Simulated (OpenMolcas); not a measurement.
## Run report: BBr2F (charge +1), single-point calculation (part 1 of 2)

The run: single-point calculation of BBr2F, charge +1, multiplicity 2. Method and program: M06-2X/cc-pVDZ, UKS (OpenMolcas 26.06).

The geometry is that of the parent species in another charge or spin state. The geometry comes from this level: PBE0-D4/def2-TZVP.

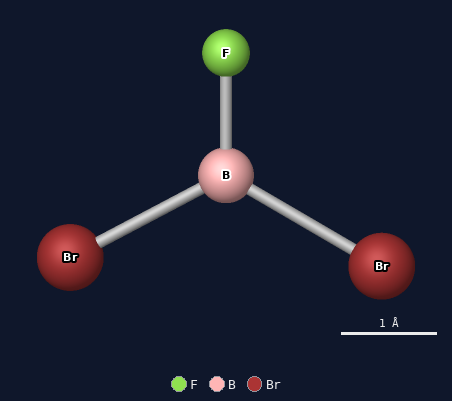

**Figure 1.** The structure as given in the input (ball-and-stick view, seen at a tilt).

**The input**
```
&GATEWAY
  BasLib
  $CurrDir
  BasisSet
  F.cc-pVDZ....
  F1 1.316550 0.465960 0.364370 angstrom
  End of Basis
  BasisSet
  B.cc-pVDZ....
  B2 0.123960 0.043770 0.034160 angstrom
  End of Basis
  BasisSet
  Br.cc-pVDZ....
  Br3 -0.483040 -1.629420 0.701450 angstrom
  Br4 -0.957470 1.119690 -1.099980 angstrom
  End of Basis

&SEWARD
  GridInput
  Grid=UltraFine
  End of Grid

&SCF
  UHF
  Charge
  1
  Spin
  2
  KSDFT
  M062X
  Thresholds
  1e-10 1e-07 1e-07 1e-05
  PrOrbitals
  1 1
```

Launched with:
```bash
export MOLCAS_MEM=1860
pymolcas job.inp > job.log
```

**Output**
```
--- Start Module: gateway ---

                                              &GATEWAY

                       available to each process: 1.9 GB of memory, 1 thread

 Basis Set     1 Label: F.CC-PVDZ....
 Basis set is read from library:.
 basistype.tbl is not found

 Basis Set     2 Label: B.CC-PVDZ....
 Basis set is read from library:.
 basistype.tbl is not found

 Basis Set     3 Label: BR.CC-PVDZ....
 Basis set is read from library:.
 basistype.tbl is not found

++    Symmetry information:
      ---------------------

                    Character Table for C1

                             E
                    a        1  x, y, xy, Rz, z, xz, Ry, yz, Rx, I
--

++    Basis set information:
      ----------------------

      Basis set label: F.CC-PVDZ.........

      Electronic valence basis set:
      ------------------
      Associated Effective Charge   9.000000 au
      Associated Actual Charge      9.000000 au
      Nuclear Model: Point charge

      Shell  nPrim  nBasis  Cartesian Spherical Contaminant
         s       9       3        X
         p       4       2        X
         d       1       1                 X

      Basis set label: B.CC-PVDZ.........

      Electronic valence basis set:
      ------------------
      Associated Effective Charge   5.000000 au
      Associated Actual Charge      5.000000 au
      Nuclear Model: Point charge

      Shell  nPrim  nBasis  Cartesian Spherical Contaminant
         s       9       3        X
         p       4       2        X
         d       1       1                 X

      Basis set label: BR.CC-PVDZ.........

      Electronic valence basis set:
      ------------------
      Associated Effective Charge  35.000000 au
      Associated Actual Charge     35.000000 au
      Nuclear Model: Point charge

      Shell  nPrim  nBasis  Cartesian Spherical Contaminant
         s      14       5        X
         p      11       4        X
         d       6       2                 X
--

++    Molecular structure info:
      -------------------------

                    ************************************************
                    **** Cartesian Coordinates / bohr, angstrom ****
                    ************************************************

     Center  Label                x              y              z                     x              y              z
        1      F1               2.487919       0.880537       0.688560              1.316550       0.465960       0.364370
        2      B2               0.234250       0.082713       0.064553              0.123960       0.043770       0.034160
        3      BR3             -0.912813      -3.079158       1.325548             -0.483040      -1.629420       0.701450
        4      BR4             -1.809356       2.115907      -2.078661             -0.957470       1.119690      -1.099980

                    ***************************************
                    *    InterNuclear Distances / bohr    *
                    ***************************************

               1 F1            2 B2            3 BR3           4 BR4
    1 F1       0.000000
    2 B2       2.470815        0.000000
    3 BR3      5.258319        3.592115        0.000000
    4 BR4      5.258348        3.592154        6.275439        0.000000

                    *******************************************
                    *    InterNuclear Distances / angstrom    *
                    *******************************************

               1 F1            2 B2            3 BR3           4 BR4
    1 F1       0.000000
    2 B2       1.307499        0.000000
    3 BR3      2.782582        1.900866        0.000000
    4 BR4      2.782598        1.900886        3.320819        0.000000
--

            Nuclear Potential Energy            430.66301632 au

--- Stop Module: gateway /rc=_RC_ALL_IS_WELL_ ---

--- Start Module: seward ---

                                              &SEWARD

                       available to each process: 1.9 GB of memory, 1 thread

               SEWARD will generate:
                  Multipole Moment integrals up to order  2
                  Kinetic Energy integrals
                  Nuclear Attraction integrals (point charge)
                  One-Electron Hamiltonian integrals
                  Velocity integrals
                  Orbital angular momentum around ( -0.8783  -0.3108  -0.2430 )
                  Velocity quadrupole around ( -0.8783  -0.3108  -0.2430 )
                  Two-Electron Repulsion integrals

                   Integrals are discarded if absolute value <: 1.00E-14
                   Integral cutoff threshold is set to       <: 1.00E-16

            Nuclear Potential Energy            430.66301632 au

      Basis set specifications :
      Symmetry species         a
      Basis functions           82

--- Stop Module: seward /rc=_RC_ALL_IS_WELL_ ---
--- Module seward spent 1 second ---

--- Start Module: scf ---

                                                &SCF

                       available to each process: 1.9 GB of memory, 1 thread

++    Input section:
      --------------

      Header of the integral files:

      Cartesian coordinates in angstrom:
      -----------------------------------------------------
      No.  Label        X            Y            Z
      -----------------------------------------------------
       1   F1         1.31655000   0.46596000   0.36437000
       2   B2         0.12396000   0.04377000   0.03416000
       3   BR3       -0.48304000  -1.62942000   0.70145000
       4   BR4       -0.95747000   1.11969000  -1.09998000
      -----------------------------------------------------
      Nuclear repulsion energy =  430.66301632
--

++    Orbital specifications:
      -----------------------

      Symmetry species               1
                                     a
      Frozen orbitals                0
      Start temperature = 0.500
      End temperature   = 0.010
      Temperature Factor= 0.460
      Deleted orbitals               0
      Total number of orbitals      82
      Number of basis functions     82
--

      Molecular charge                           1.000

      Numerical integration parameters
      --------------------------------
      Radial quadrature type:                         MHL
      Size of radial grid:                            99
      Lebedev angular grid:                           41
      Angular grid pruned with the crowding factor:  1.00E+10
                                 and fading factor:  1.00E+01
      Screening threshold for integral computation:   1.00E-11
      Radial quadrature accuracy:                     1.00E-25
      Maximum batch size:                             128
      AO values are stored on disk
      The same grid will be used for all iterations.

      DFT functional specifications
      -----------------------------
      Using Libxc version: 6.2.2
      Please cite the following reference:
      S. Lehtola, C. Steigemann, M. J.T. Oliveira, and M. A.L. Marques.,  SoftwareX 7, 1–5 (2018) doi:10.1016/j.softx.2017.11.002

      * Minnesota M06-2X hybrid exchange functional
        - Y. Zhao and D. G. Truhlar.,  Theor. Chem. Acc. 120, 215 (2008) doi:10.1007/s00214-007-0310-x
      * Minnesota M06-2X correlation functional
        - Y. Zhao and D. G. Truhlar.,  Theor. Chem. Acc. 120, 215 (2008) doi:10.1007/s00214-007-0310-x

++    Optimization specifications:
      ----------------------------

      SCF Algorithm: Conventional USCF
      D(i)-D(i-1) density differences are used
      Number of density matrices in core                 5
      Maximum number of NDDO SCF iterations            400
      Maximum number of HF SCF iterations              400
      Threshold for SCF energy change             1.00E-10
      Threshold for density matrix                1.00E-07
      Threshold for Fock matrix                   1.00E-07
      Threshold for linear dependence             1.00E-09
      Threshold at which DIIS is turned on        1.50E-01
      Maximum depth in the DIIS procedure                5
      Maximum depth in the BFGS Hessian update          30
      Threshold at which QNR/C2DIIS is turned on  7.50E-02
      Threshold for Norm(delta) (QNR/C2DIIS)      1.00E-05
      All orbitals punched on: UHFORB
--

      Input vectors read from INPORB
      Orbital file label: *Guess orbitals

++ Convergence information
                               UHF M062X      iterations: Energy and convergence statistics

Iter     Tot. M062X      One-elec.       Two-elec.     Energy      Max Dij or  Max Fij      DNorm      TNorm      AccCon     Time
         Energy          Energy          Energy        Change      Delta Norm                                                in Sec.

 The total and one-electron energies are shifted by a value of      5000. a.u.

   1  -268.389441765 -3247.940598188  2548.888140105   0.00E+00    1.19E-01*   1.12E+01*    1.50E+01   4.92E+02   None         2.
   2  -269.197915541 -3264.419877723  2564.558945864  -8.08E-01*   4.92E-01*   2.21E-01*    1.25E+01   4.93E+02   EDIIS        2.
   3  -270.616648063 -3257.904371142  2556.624706762  -1.42E+00*   3.85E-01*   3.75E-01*    9.43E+00   4.93E+02   EDIIS        2.
   4  -270.612569441 -3274.810281385  2573.534695626   4.08E-03*   2.19E-01*   1.96E-01*    6.66E+00   4.94E+02   EDIIS        2.
   5  -272.516349311 -3265.195735971  2562.016370342  -1.90E+00*   5.04E-01*   1.93E-01*    2.84E+00   4.93E+02   EDIIS        2.
   6  -271.991545975 -3268.165060301  2565.510498008   5.25E-01*   1.52E-01*   9.34E-02*    3.78E+00   4.93E+02   EDIIS        2.
   7  -272.698103053 -3264.635169376  2561.274050005  -7.07E-01*   1.41E-01*   6.01E-02*    1.92E+00   4.93E+02   EDIIS        2.
   8  -272.694713781 -3266.439458928  2563.081728829   3.39E-03*   5.82E-02*   3.24E-02*    1.32E+00   4.93E+02   EDIIS        2.

       Fermi aufbau procedure completed!
      nOcc(alpha)=   42
      nOcc(beta) =   41
```

The OpenMolcas run behind this (4 atoms in its input) needed 67 s of wall time on one thread of Arm Neoverse V2. The host was shared with other jobs.
